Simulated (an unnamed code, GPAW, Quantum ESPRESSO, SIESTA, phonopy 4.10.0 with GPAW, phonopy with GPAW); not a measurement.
## H: heat capacity C_V against temperature, fitted and tested on a withheld row

System: H, 1 H in the cell, space group Fm-3m. Cell as run: a = 3.287, b = 3.287, c = 3.287 Å, angles 60.0, 60.0, 60.0°, 1 atoms.

Method: DFT LDA, scalar-relativistic, numerical atomic orbitals (szp(dzp)), GPAW PAW setups, collinear spin (phonopy 4.10.0 with GPAW 26.7.0). Settings shared by all rows: grid guard on, szp(dzp) basis, grid spacing 0.14 Å, smearing width 0.01 eV, 3×3×3 k-mesh, 3×3×3 supercell, displacement 0.03 Å, n displaced cells 1, starting moments 1 μB. These are harmonic frequencies at zero temperature: anharmonic shifts and linewidths and thermal expansion are left out. The structure comes from a database and need not be the phase that is stable at ambient conditions.

Harmonic thermodynamic functions per atom, summed by phonopy over a mesh off the zone centre; melting is ignored.

The table, with one value held back:

| temperature (K) | heat capacity C_V (J/mol-atom/K) |
| --- | --- |
| 0 | 0.00 |
| 50 | 6.37 |
| 100 | 16.36 |
| 200 | ? |
| 300 | 23.71 |
| 400 | 24.24 |
| 500 | 24.49 |
| 600 | 24.62 |
| 700 | 24.71 |
| 800 | 24.76 |
| 900 | 24.80 |
| 1000 | 24.83 |

What heat capacity C_V should the row at temperature = 200 K hold? Fit a suitable law to the other rows.

**Law.** At high temperature the harmonic heat capacity approaches 3R as C_V = 3R (1 − Θ²/20T² + b/T⁴), a parabola in 1/T², with Θ the second-moment Debye temperature. Only rows above 0.85 × 3R are used. In symbols, C_V = c0 + c1 w + c2 w², w = 10⁴/T², with heat capacity C_V in J/mol-atom/K.

**Fit.** Least squares on 8 rows gives c0 = 24.9407, c1 = -11.4478 and c2 = 3.3773.

| temperature (K) | w | computed | fit | computed − fit |
| --- | --- | --- | --- | --- |
| 300 | 0.11111 | 23.71 | 23.710 | 0.000 |
| 400 | 0.0625 | 24.24 | 24.238 | 0.002 |
| 500 | 0.04 | 24.49 | 24.488 | 0.002 |
| 600 | 0.027778 | 24.62 | 24.625 | -0.005 |
| 700 | 0.020408 | 24.71 | 24.708 | 0.002 |
| 800 | 0.015625 | 24.76 | 24.763 | -0.003 |
| 900 | 0.012346 | 24.80 | 24.800 | 0.000 |
| 1000 | 0.01 | 24.83 | 24.827 | 0.003 |

The intercept, 24.94, stands against 3R = 24.94 J/(mol K). From the linear term, Θ = √(−20 × 10⁴ c1 / c0) = 303 K.

**Prediction.** At temperature = 200 K, w = 0.25, so the law predicts 22.290 J/mol-atom/K. The computed value is 22.28 J/mol-atom/K, 0.010 below the prediction (under 0.1 % of it). The row lies beyond the fitted rows, so this is an extrapolation. The miss is 3.7 times the rms residual of the fit, 0.003.

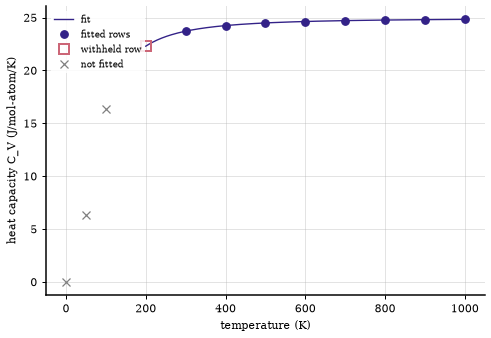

The rows, the fitted law and the withheld row.

The run (GPAW, forces on displaced supercells, LDA, spin-polarised, H, 1 atom in the unit cell, k-mesh 3×3×3, basis szp(dzp), supercell 3×3×3) took 34 s on 4 MPI ranks of Intel Xeon Platinum 8259CL at 2.50GHz (Skylake/Cascade Lake), shared host.

[Hosts, paths, dates, database ids (printed as entryN), source tags and the programs' standing remarks are cut or masked in the printed files.]

[This study's Quantum ESPRESSO runs used version 7.5.]
